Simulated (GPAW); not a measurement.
# PbS (Galena) (Fm-3m) in GPAW: further runs, part 2 of 2

GPAW 26.7.0.

### Step 4. Equation of state, revPBE

The input, run.py:

```python
import spglib
from ase import Atoms
from ase.eos import EquationOfState
from ase.io import Trajectory, read
from ase.units import GPa
from gpaw import GPAW, PW

atoms = read('PbS.cif')
cell, positions, numbers = spglib.find_primitive(
    (atoms.cell[:], atoms.get_scaled_positions(), atoms.numbers), symprec=1e-4)
atoms = Atoms(numbers, cell=cell, scaled_positions=positions, pbc=True)

traj = Trajectory('eos.traj', 'w')
volumes, energies = [], []
for x in [0.94, 0.96, 0.98, 1.0, 1.02, 1.04, 1.06]:
    a = atoms.copy()
    a.set_cell(atoms.cell * x**(1 / 3), scale_atoms=True)
    calc = GPAW(mode=PW(600),
                xc='revPBE',
                kpts={'size': (6, 6, 6), 'gamma': True},
                occupations={'name': 'fermi-dirac', 'width': 0.05},
                nbands=19,
                convergence={'density': 1e-05, 'energy': 1e-05},
                maxiter=150,
                txt=f'eos-{x:.2f}.txt')
    a.calc = calc
    energies.append(a.get_potential_energy(force_consistent=True))
    volumes.append(a.get_volume())
    p = -a.get_stress()[:3].mean() / GPa
    calc.write(f'eos-{x:.2f}.gpw')
    traj.write(a)
    print(f'{x:.2f} {volumes[-1]:10.4f} A^3 {energies[-1]:14.6f} eV {p:9.3f} GPa', flush=True)

v0, e0, B = EquationOfState(volumes, energies, eos='birchmurnaghan').fit()
print(f'V0 = {v0:.4f} A^3, E0 = {e0:.6f} eV, B0 = {B / GPa:.2f} GPa')
```

The input, PbS.cif:

```cif
data_PbS
_cell_length_a 5.93150000
_cell_length_b 5.93150000
_cell_length_c 5.93150000
_cell_angle_alpha 90.00000000
_cell_angle_beta 90.00000000
_cell_angle_gamma 90.00000000
_space_group_name_H-M_alt 'Fm-3m'
_space_group_name_Hall '-F 4 2 3'
_space_group_IT_number 225
loop_
_space_group_symop_operation_xyz
'x,y,z'
'-x,-y,-z'
'-y,x,z'
'y,-x,-z'
'-x,-y,z'
'x,y,-z'
'y,-x,z'
'-y,x,-z'
'x,-y,-z'
'-x,y,z'
'-y,-x,-z'
'y,x,z'
'-x,y,-z'
'x,-y,z'
'y,x,-z'
'-y,-x,z'
'z,x,y'
'-z,-x,-y'
'z,-y,x'
'-z,y,-x'
'z,-x,-y'
'-z,x,y'
'z,y,-x'
'-z,-y,x'
'-z,x,-y'
'z,-x,y'
'-z,-y,-x'
'z,y,x'
'-z,-x,y'
'z,x,-y'
'-z,y,x'
'z,-y,-x'
'y,z,x'
'-y,-z,-x'
'x,z,-y'
'-x,-z,y'
'-y,z,-x'
'y,-z,x'
'-x,z,y'
'x,-z,-y'
'-y,-z,x'
'y,z,-x'
'-x,-z,-y'
'x,z,y'
'y,-z,-x'
'-y,z,x'
'x,-z,y'
'-x,z,-y'
'x,y+1/2,z+1/2'
'-x,-y+1/2,-z+1/2'
'-y,x+1/2,z+1/2'
'y,-x+1/2,-z+1/2'
[... 63 lines left out ...]
'-z+1/2,y,-x+1/2'
'z+1/2,-x,-y+1/2'
'-z+1/2,x,y+1/2'
'z+1/2,y,-x+1/2'
'-z+1/2,-y,x+1/2'
'-z+1/2,x,-y+1/2'
'z+1/2,-x,y+1/2'
'-z+1/2,-y,-x+1/2'
'z+1/2,y,x+1/2'
'-z+1/2,-x,y+1/2'
'z+1/2,x,-y+1/2'
'-z+1/2,y,x+1/2'
'z+1/2,-y,-x+1/2'
'y+1/2,z,x+1/2'
'-y+1/2,-z,-x+1/2'
'x+1/2,z,-y+1/2'
'-x+1/2,-z,y+1/2'
'-y+1/2,z,-x+1/2'
'y+1/2,-z,x+1/2'
'-x+1/2,z,y+1/2'
'x+1/2,-z,-y+1/2'
'-y+1/2,-z,x+1/2'
'y+1/2,z,-x+1/2'
'-x+1/2,-z,-y+1/2'
'x+1/2,z,y+1/2'
'y+1/2,-z,-x+1/2'
'-y+1/2,z,x+1/2'
'x+1/2,-z,y+1/2'
'-x+1/2,z,-y+1/2'
'x+1/2,y+1/2,z'
'-x+1/2,-y+1/2,-z'
'-y+1/2,x+1/2,z'
'y+1/2,-x+1/2,-z'
'-x+1/2,-y+1/2,z'
'x+1/2,y+1/2,-z'
'y+1/2,-x+1/2,z'
'-y+1/2,x+1/2,-z'
'x+1/2,-y+1/2,-z'
'-x+1/2,y+1/2,z'
'-y+1/2,-x+1/2,-z'
'y+1/2,x+1/2,z'
'-x+1/2,y+1/2,-z'
'x+1/2,-y+1/2,z'
'y+1/2,x+1/2,-z'
'-y+1/2,-x+1/2,z'
'z+1/2,x+1/2,y'
'-z+1/2,-x+1/2,-y'
'z+1/2,-y+1/2,x'
'-z+1/2,y+1/2,-x'
'z+1/2,-x+1/2,-y'
'-z+1/2,x+1/2,y'
'z+1/2,y+1/2,-x'
'-z+1/2,-y+1/2,x'
'-z+1/2,x+1/2,-y'
'z+1/2,-x+1/2,y'
'-z+1/2,-y+1/2,-x'
'z+1/2,y+1/2,x'
'-z+1/2,-x+1/2,y'
'z+1/2,x+1/2,-y'
'-z+1/2,y+1/2,x'
'z+1/2,-y+1/2,-x'
'y+1/2,z+1/2,x'
'-y+1/2,-z+1/2,-x'
'x+1/2,z+1/2,-y'
'-x+1/2,-z+1/2,y'
'-y+1/2,z+1/2,-x'
'y+1/2,-z+1/2,x'
'-x+1/2,z+1/2,y'
'x+1/2,-z+1/2,-y'
'-y+1/2,-z+1/2,x'
'y+1/2,z+1/2,-x'
'-x+1/2,-z+1/2,-y'
'x+1/2,z+1/2,y'
'y+1/2,-z+1/2,-x'
'-y+1/2,z+1/2,x'
'x+1/2,-z+1/2,y'
'-x+1/2,z+1/2,-y'
loop_
_atom_site_label
_atom_site_type_symbol
_atom_site_symmetry_multiplicity
_atom_site_Wyckoff_symbol
_atom_site_fract_x
_atom_site_fract_y
_atom_site_fract_z
_atom_site_occupancy
Pb1 Pb 4 a 0.0000000000 0.0000000000 0.0000000000 1
S1 S 4 b 0.5000000000 0.0000000000 0.0000000000 1
```

Potentials or basis: the program's PAW data sets (release 1.2.1) made for this functional, pw.

The run is started by

```bash
$ OMP_NUM_THREADS=1 python run.py
```

Run time: 52 s. Hardware: 1 thread of Intel Xeon Platinum 8488C (Sapphire Rapids), shared host; peak memory 0.25 GiB.

Results (log left out):

```yaml
Equilibrium_volume: "27.73 Å³/atom (rough: see the caveat)"
Bulk_modulus: 50 GPa (rough)
```

Energy against volume, from the lowest point:
```
volume (Å³/atom)  energy (meV/atom)
          24.521              70.25
          25.042              47.65
          25.564              29.92
          26.086              16.68
          26.607               7.52
          27.129               2.11
          27.651               0.00
```

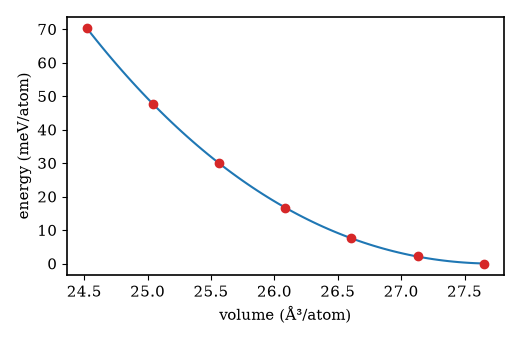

The points and the Birch-Murnaghan fit.

Caveat: the fit and the pressures disagree, or the minimum lies at the end of the range.
